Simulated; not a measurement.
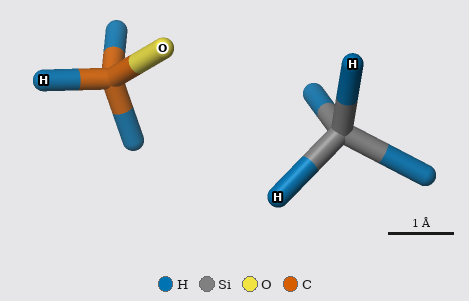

Figure 1. The structure as given in the input (stick view, seen at a tilt). Bond lengths as drawn: C–H 1.10 to 1.11 Å, C–O 1.36 Å and H–Si 1.48 to 1.49 Å.

# Nudged elastic band of CH7OSi

- system: CH7OSi, multiplicity 2
- method: UKS PBE0-D4/def2-SVP

Figures and captions count atoms from 1; the log counts them from 0 in places.

**Input file**
```yaml
crystal:
  periodic: [false, false, false]
  atoms:
    - {symbol: H, position_ang: [0.431969, 1.110189, -2.131139]}
    - {symbol: Si, position_ang: [1.303136, 0.905173, -0.950518]}
    - {symbol: O, position_ang: [-1.464420, -0.229366, -0.170509]}
    - {symbol: C, position_ang: [-1.319898, -0.894353, 1.001959]}
    - {symbol: H, position_ang: [1.438903, -0.541517, -0.642956]}
    - {symbol: H, position_ang: [0.768512, 1.624769, 0.232796]}
    - {symbol: H, position_ang: [2.657703, 1.443599, -1.252862]}
    - {symbol: H, position_ang: [-2.236304, -0.899286, 1.609238]}
    - {symbol: H, position_ang: [-0.446179, -0.569788, 1.585296]}
    - {symbol: H, position_ang: [-1.133323, -1.949318, 0.718695]}
basis:
  gaussian: {orbitals: def2-SVP}
magnetization: {spin_polarized: true, initial_magnetization: 1}
hamiltonian: {xc: pbe0, dispersion: d4}
neb:
  images: 5
  climbing: true
  max_iterations: 40
  initial_path: idpp
  final_atoms:
    - {symbol: H, position_ang: [-0.673553, -1.259715, -1.001787]}
    - {symbol: Si, position_ang: [1.602082, 0.935078, -0.683841]}
    - {symbol: O, position_ang: [-0.883852, -0.459700, -0.514122]}
    - {symbol: C, position_ang: [-1.177263, -0.807339, 0.823760]}
    - {symbol: H, position_ang: [3.034832, 1.355904, -0.719601]}
    - {symbol: H, position_ang: [0.938038, 1.555853, 0.490964]}
    - {symbol: H, position_ang: [0.940901, 1.314066, -1.957798]}
    - {symbol: H, position_ang: [-0.324281, -1.280460, 1.323656]}
    - {symbol: H, position_ang: [-2.045351, -1.472218, 0.890247]}
    - {symbol: H, position_ang: [-1.411454, 0.118633, 1.348523]}
```

Run on 4 threads of AMD EPYC, 31 GiB of memory available, shared host.

Run as:
```bash
dft run in.yaml --threads 4 --pin off --events-out ev --progress --plain --max-ram 9574MiB
```

**What the program printed**
```
Functional definition: PBE0
  name "PBE0"
  cite "Adamo & Barone, J. Chem. Phys. 110, 6158 (1999) doi:10.1063/1.478522"
  cite "Perdew, Burke & Ernzerhof, Phys. Rev. Lett. 77, 3865 (1996) doi:10.1103/PhysRevLett.77.3865"
  parent pbe
  parameter a = 0.25
  parameter kappa = 0.804
  parameter beta = 0.06672455060314922
  exchange = (1 - a)*pbe_x(kappa = kappa, mu = beta*pi^2/3) + a*exact_x
  correlation = pbe_c(beta = beta)
867 factors; integrals over basis functions are off by at most 3.0e-4 eV
mean field evaluation 1: about -11059.0997 eV, gradient 2.0e1 eV
mean field evaluation 2: about -11059.3766 eV, gradient 2.0e1 eV
mean field evaluation 4: about -11061.0954 eV, gradient 1.7e0 eV
mean field evaluation 8: about -11061.1210 eV, gradient 6.2e-2 eV
mean field evaluation 16: about -11061.1210 eV, gradient 4.8e-4 eV
mean field evaluation 32: about -11061.1090 eV, gradient 1.5e0 eV
mean field -11061.12100064 eV, -406.4886992763 hartree, gradient 7.3e-6 eV, S^2 0.753515; 2 other end points of the search recorded, 0 dependent functions left out
the calculation of the forces begins
reference -11061.12102717 eV, -406.4887002513 hartree; 18, 17 occupied and 63, 64 virtual orbitals, 867 factors
869 factors; integrals over basis functions are off by at most 9.0e-4 eV
mean field -11061.73333211 eV, -406.5112020430 hartree, gradient 1.7e-5 eV, S^2 0.752294; 0 other end points of the search recorded, 0 dependent functions left out
[... from here on the field's lines of each further geometry are left out, up to the last ...]
WARN: NEB end point (image 0): max|allowed force component| = 4.230e-1 eV/Å (the criterion of neb.relax_end_points is 1.000e-2). That is over neb.f_tol: it is no minimum, so the barrier can be far off. Relax it first
WARN: NEB end point (image 6): max|allowed force component| = 5.723e-1 eV/Å (the criterion of neb.relax_end_points is 1.000e-2). That is over neb.f_tol: it is no minimum, so the barrier can be far off. Relax it first
NEB iter   1: max|band force component| = 5.860e0 eV/Å  barrier→ = 3.2610 eV  barrier← = 3.8844 eV  Δτ_max = 0.2000 Å  (525 SCF iters)
NEB iter   2: max|band force component| = 3.753e0 eV/Å  barrier→ = 1.8274 eV  barrier← = 2.4507 eV  Δτ_max = 0.2000 Å  (229 SCF iters)
NEB iter   3: max|band force component| = 9.743e0 eV/Å  barrier→ = 0.8780 eV  barrier← = 1.5013 eV  Δτ_max = 0.1015 Å  (206 SCF iters)
NEB iter   4: max|band force component| = 1.649e0 eV/Å  barrier→ = 0.5830 eV  barrier← = 1.2064 eV  Δτ_max = 0.2000 Å  (242 SCF iters)
NEB iter   5: max|band force component| = 1.881e0 eV/Å  barrier→ = 0.3195 eV  barrier← = 0.9429 eV  Δτ_max = 0.1003 Å  (239 SCF iters)
NEB iter   6: max|band force component| = 6.344e-1 eV/Å  barrier→ = 0.2316 eV  barrier← = 0.8549 eV  Δτ_max = 0.1988 Å  (244 SCF iters)
NEB iter   7: max|band force component| = 6.025e-1 eV/Å  barrier→ = 0.1906 eV  barrier← = 0.8139 eV  Δτ_max = 0.0998 Å  (242 SCF iters)
NEB iter   8: max|band force component| = 3.634e-1 eV/Å  barrier→ = 0.1720 eV  barrier← = 0.7954 eV  CI = image 3  Δτ_max = 0.0996 Å  (198 SCF iters)
NEB iter   9: max|band force component| = 2.784e-1 eV/Å  barrier→ = 0.1646 eV  barrier← = 0.7880 eV  CI = image 3  Δτ_max = 0.0996 Å  (210 SCF iters)
NEB iter  10: max|band force component| = 3.108e-1 eV/Å  barrier→ = 0.1644 eV  barrier← = 0.7877 eV  CI = image 3  Δτ_max = 0.0499 Å  (184 SCF iters)
NEB iter  11: max|band force component| = 2.768e-1 eV/Å  barrier→ = 0.1669 eV  barrier← = 0.7902 eV  CI = image 3  Δτ_max = 0.0500 Å  (180 SCF iters)
NEB iter  12: max|band force component| = 2.730e-1 eV/Å  barrier→ = 0.1706 eV  barrier← = 0.7939 eV  CI = image 3  Δτ_max = 0.1008 Å  (182 SCF iters)
NEB iter  13: max|band force component| = 3.088e-1 eV/Å  barrier→ = 0.1847 eV  barrier← = 0.8081 eV  CI = image 3  Δτ_max = 0.1025 Å  (189 SCF iters)
NEB iter  14: max|band force component| = 3.668e-1 eV/Å  barrier→ = 0.2424 eV  barrier← = 0.8657 eV  CI = image 3  Δτ_max = 0.1000 Å  (183 SCF iters)
NEB iter  15: max|band force component| = 3.730e-1 eV/Å  barrier→ = 0.2844 eV  barrier← = 0.9077 eV  CI = image 3  Δτ_max = 0.1017 Å  (183 SCF iters)
NEB iter  16: max|band force component| = 5.381e-1 eV/Å  barrier→ = 0.3181 eV  barrier← = 0.9414 eV  CI = image 3  Δτ_max = 0.1019 Å  (191 SCF iters)
NEB iter  17: max|band force component| = 5.437e-1 eV/Å  barrier→ = 0.3171 eV  barrier← = 0.9405 eV  CI = image 3  Δτ_max = 0.0510 Å  (189 SCF iters)
NEB iter  18: max|band force component| = 2.405e-1 eV/Å  barrier→ = 0.3008 eV  barrier← = 0.9242 eV  CI = image 3  Δτ_max = 0.1002 Å  (178 SCF iters)
NEB iter  19: max|band force component| = 1.428e-1 eV/Å  barrier→ = 0.2885 eV  barrier← = 0.9118 eV  CI = image 3  Δτ_max = 0.0997 Å  (190 SCF iters)
NEB iter  20: max|band force component| = 1.874e-1 eV/Å  barrier→ = 0.2789 eV  barrier← = 0.9023 eV  CI = image 3  Δτ_max = 0.1009 Å  (187 SCF iters)
NEB iter  21: max|band force component| = 1.859e-1 eV/Å  barrier→ = 0.2733 eV  barrier← = 0.8966 eV  CI = image 3  Δτ_max = 0.1002 Å  (192 SCF iters)
NEB iter  22: max|band force component| = 1.380e-1 eV/Å  barrier→ = 0.2691 eV  barrier← = 0.8925 eV  CI = image 3  Δτ_max = 0.0997 Å  (181 SCF iters)
NEB iter  23: max|band force component| = 8.739e-2 eV/Å  barrier→ = 0.2670 eV  barrier← = 0.8904 eV  CI = image 3  Δτ_max = 0.0912 Å  (189 SCF iters)
NEB iter  24: max|band force component| = 6.671e-2 eV/Å  barrier→ = 0.2665 eV  barrier← = 0.8898 eV  CI = image 3  Δτ_max = 0.0983 Å  (174 SCF iters)
the calculation of the forces begins
reference -11061.68658168 eV, -406.5094839964 hartree; 18, 17 occupied and 63, 64 virtual orbitals, 869 factors
these checks for a lower state are left out or cut short: stability, starts, cluster_reference, orbital_swaps, neighbouring_geometries, increment
867 factors; integrals over basis functions are off by at most 3.3e-4 eV
mean field evaluation 2112: about -11060.2667 eV, gradient 2.0e-6 eV
mean field -11060.26670563 eV, -406.4573045138 hartree, gradient 2.0e-6 eV, S^2 0.753426; 0 other end points of the search recorded, 0 dependent functions left out
the calculation of the forces begins
reference -11060.26673189 eV, -406.4573054789 hartree; 18, 17 occupied and 63, 64 virtual orbitals, 867 factors
NEB iter  25: max|band force component| = 4.634e-2 eV/Å  barrier→ = 0.2662 eV  barrier← = 0.8895 eV  CI = image 3  CI's point: of a kind that is not told: the force calls were inconclusive, a negative curvature could not be distinguished from the path's own, the only one lies far off the path, or fixed occupations may fill a level only in part  Δτ_max = 0.0000 Å  (2957 SCF iters)
```

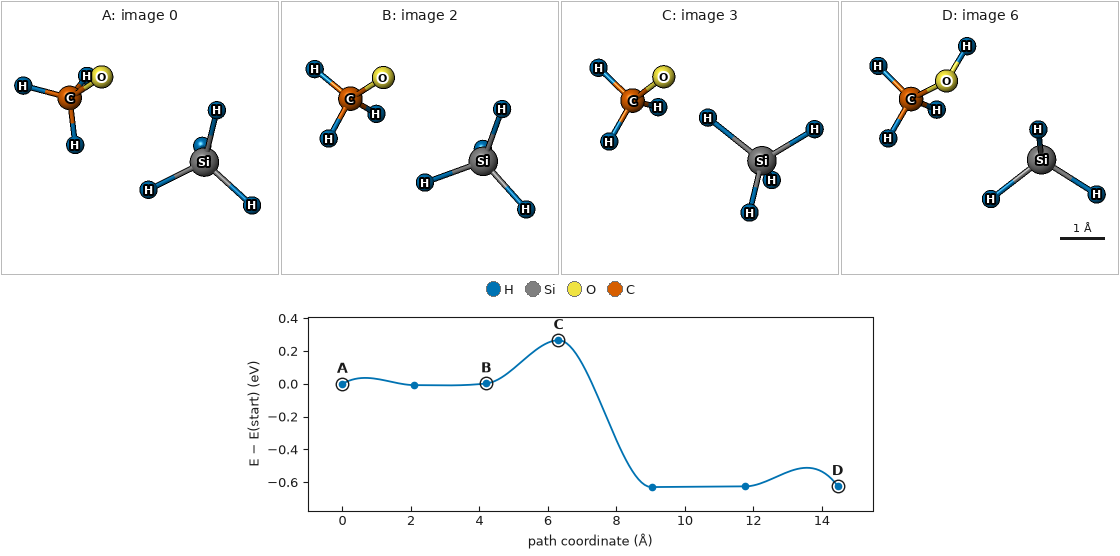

Figure 2. Images of the last band (counted from 0; ball-and-stick, seen at a tilt) above the energy along the path; the line is a cubic interpolation that uses the forces. The highest image is number 3, 0.266 eV above the start and 0.890 eV above the end (the climbing image); the end lies 0.623 eV below the start. The path is 14.47 Å long. The band converged in 25 iterations. The end points carry forces over 0.1 eV/Å, so they aren't fully relaxed minima and the barriers are approximate.

```
Total energy: -11060.95910936 eV, -406.4827498817 hartree
Atom 0 at     0.023059    -0.081990    -0.810974 Å, force     0.010987    -0.011881     0.012909 eV/Å
Atom 1 at     1.603311    -0.182622    -0.805676 Å, force     0.001505     0.008014    -0.002648 eV/Å
Atom 2 at    -1.363062    -0.243570    -0.452137 Å, force     0.017216     0.007484    -0.021563 eV/Å
Atom 3 at    -1.551027     0.204489     0.832424 Å, force    -0.016431    -0.026501    -0.000587 eV/Å
Atom 4 at     2.027489    -1.255508    -1.752652 Å, force    -0.010851    -0.002992    -0.003888 eV/Å
Atom 5 at     2.038939    -0.531597     0.580766 Å, force    -0.011159    -0.001727     0.003821 eV/Å
Atom 6 at     2.202414     1.125996    -1.206355 Å, force    -0.005510     0.005035    -0.000897 eV/Å
Atom 7 at    -2.636619     0.086311     1.029784 Å, force     0.009381     0.007634     0.004675 eV/Å
Atom 8 at    -1.315429     1.276983     0.982442 Å, force     0.002619     0.005590     0.000409 eV/Å
Atom 9 at    -1.028975    -0.398389     1.602377 Å, force     0.002244     0.009345     0.007768 eV/Å
Dipole moment:     0.050708     0.108348     0.265482 e Å
```

**The last band as extended XYZ (Å, eV, eV/Å)**
```
10
Properties=species:S:1:pos:R:3:forces:R:3 image=0 energy=-11061.22526
H     0.4320    1.1102   -2.1311   -0.0831   0.0236  -0.1254
Si    1.3031    0.9052   -0.9505   -0.0592  -0.0171   0.0086
O    -1.4644   -0.2294   -0.1705    0.0330  -0.0341   0.0387
C    -1.3199   -0.8944    1.0020   -0.0387   0.2538  -0.4230
H     1.4389   -0.5415   -0.6430    0.0234  -0.1488   0.0314
H     0.7685    1.6248    0.2328   -0.0466   0.0778   0.1223
H     2.6577    1.4436   -1.2529    0.1330   0.0521  -0.0283
H    -2.2363   -0.8993    1.6092   -0.2306  -0.0290   0.1997
H    -0.4462   -0.5698    1.5853    0.2305   0.0471   0.2062
H    -1.1333   -1.9493    0.7187    0.0383  -0.2253  -0.0302
10
Properties=species:S:1:pos:R:3:forces:R:3 image=1 energy=-11061.23281
H     0.3310    1.2856   -1.7106   -0.0004   0.0000   0.0002
Si    1.4483    0.6179   -0.9838    0.0001  -0.0013   0.0011
O    -1.1181   -0.7541   -0.2832    0.0005   0.0002  -0.0025
C    -1.4917   -0.5897    1.0033   -0.0017  -0.0004   0.0043
H     1.5868   -0.8073   -1.3968    0.0007   0.0005  -0.0010
H     1.2515    0.7249    0.4934    0.0004  -0.0002   0.0002
H     2.7214    1.3316   -1.3198   -0.0003   0.0002  -0.0003
H    -2.5911   -0.6058    1.1501    0.0009  -0.0004  -0.0006
H    -1.0303    0.2857    1.5045   -0.0001   0.0007  -0.0012
H    -1.1079   -1.4887    1.5430   -0.0001   0.0006  -0.0002
10
Properties=species:S:1:pos:R:3:forces:R:3 image=2 energy=-11061.22246
H     0.4043    1.2094   -1.0766    0.0059   0.0153  -0.0030
Si    1.5361    0.2496   -0.9249    0.0334   0.0160  -0.0100
O    -1.1861   -0.8459   -0.2010   -0.0025  -0.0009   0.0151
C    -1.5638   -0.2872    0.9693   -0.0294  -0.0254  -0.0117
H     1.3990   -0.9015   -1.8604   -0.0298   0.0001   0.0089
H     1.6458   -0.2209    0.4880   -0.0370  -0.0001   0.0044
H     2.7987    0.9825   -1.2538    0.0227  -0.0071  -0.0102
H    -2.5104   -0.6914    1.3816    0.0113  -0.0265  -0.0045
H    -1.7624    0.7875    0.7423    0.0237   0.0025  -0.0018
H    -0.7610   -0.2820    1.7353    0.0016   0.0261   0.0129
10
Properties=species:S:1:pos:R:3:forces:R:3 image=3 energy=-11060.95908
H     0.0231   -0.0820   -0.8110    0.0110  -0.0119   0.0129
Si    1.6033   -0.1826   -0.8057    0.0015   0.0080  -0.0026
O    -1.3631   -0.2436   -0.4521    0.0172   0.0075  -0.0216
C    -1.5510    0.2045    0.8324   -0.0164  -0.0265  -0.0006
H     2.0275   -1.2555   -1.7527   -0.0109  -0.0030  -0.0039
H     2.0389   -0.5316    0.5808   -0.0112  -0.0017   0.0038
H     2.2024    1.1260   -1.2064   -0.0055   0.0050  -0.0009
H    -2.6366    0.0863    1.0298    0.0094   0.0076   0.0047
H    -1.3154    1.2770    0.9824    0.0026   0.0056   0.0004
H    -1.0290   -0.3984    1.6024    0.0022   0.0093   0.0078
10
Properties=species:S:1:pos:R:3:forces:R:3 image=4 energy=-11061.85438
H    -1.1007    0.8730   -1.0307   -0.0058   0.0004   0.0121
Si    1.7589   -0.3136   -0.9078   -0.0209   0.0080   0.0247
O    -1.0000    0.0459   -0.5473   -0.0280   0.0026  -0.0178
C    -1.3776    0.2498    0.7895    0.0458  -0.0035  -0.0225
H     1.2930   -1.7309   -0.8974    0.0047  -0.0071  -0.0134
H     1.6754    0.2855    0.4613    0.0236   0.0067  -0.0053
H     3.1870   -0.2559   -1.3728   -0.0045  -0.0054   0.0048
H    -2.4319    0.5667    0.8887   -0.0046  -0.0053  -0.0167
H    -0.7394    0.9909    1.3061   -0.0047  -0.0021   0.0127
H    -1.2644   -0.7113    1.3104   -0.0056   0.0055   0.0214
10
Properties=species:S:1:pos:R:3:forces:R:3 image=5 energy=-11061.85054
H    -0.7796    1.0914   -1.0911    0.0049  -0.0016  -0.0003
Si    1.3777   -1.2528   -0.8107    0.0123   0.0036   0.0069
O    -0.9101    0.3186   -0.5316   -0.0076  -0.0054  -0.0157
C    -1.2193    0.7419    0.7692    0.0019   0.0032   0.0203
H     2.4412   -2.2649   -1.1329    0.0016  -0.0042  -0.0048
H     1.1779   -1.2274    0.6706   -0.0086  -0.0007   0.0033
H     1.8369    0.0844   -1.3015   -0.0068   0.0054  -0.0042
H    -2.1878    1.2731    0.8205    0.0021   0.0029  -0.0039
H    -0.4401    1.3920    1.2089    0.0020  -0.0034  -0.0018
H    -1.2967   -0.1561    1.3986   -0.0018   0.0002   0.0002
10
Properties=species:S:1:pos:R:3:forces:R:3 image=6 energy=-11061.84860
H    -0.3965    0.8381   -1.4780   -0.0464  -0.0282  -0.1384
Si    1.5056   -1.2796   -0.0659   -0.1245   0.0343  -0.0939
O    -0.2018    0.9585   -0.5455   -0.1121  -0.0173   0.2835
C    -1.4040    0.8424    0.1881    0.5723   0.0394  -0.4272
H     2.1767   -2.6131   -0.0148    0.0583  -0.1276   0.0007
H     1.0087   -0.9286    1.2892   -0.0510   0.0293   0.1411
H     2.4556   -0.2649   -0.5872    0.0971   0.1000  -0.0551
H    -1.8627   -0.1465    0.0747   -0.1807  -0.2686   0.0156
H    -2.1313    1.6097   -0.0989   -0.2371   0.2049  -0.0416
H    -1.1502    0.9840    1.2384    0.0239   0.0338   0.3154
```

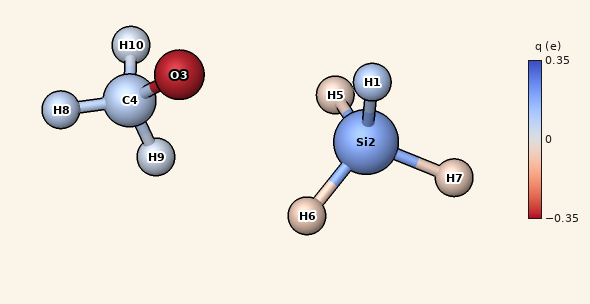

Figure 3. Mulliken charges, as the colour of each atom (ball-and-stick view, seen at a tilt; atoms are numbered from 1 in the order of the input; Mulliken charges depend strongly on the basis). By element: H −0.06 to +0.09, Si +0.18, O −0.33 and C +0.08 e.

**Results in brief**

| quantity | value |
| --- | --- |
| outcome | converged |
| barrier, forward | 0.266 eV |
| barrier, backward | 0.889 eV |
| dipole moment (one image of the band) | 1.40 D |
| wall time | 5.4 min (CPU time 20 min) |
| peak memory | 0.43 GiB |
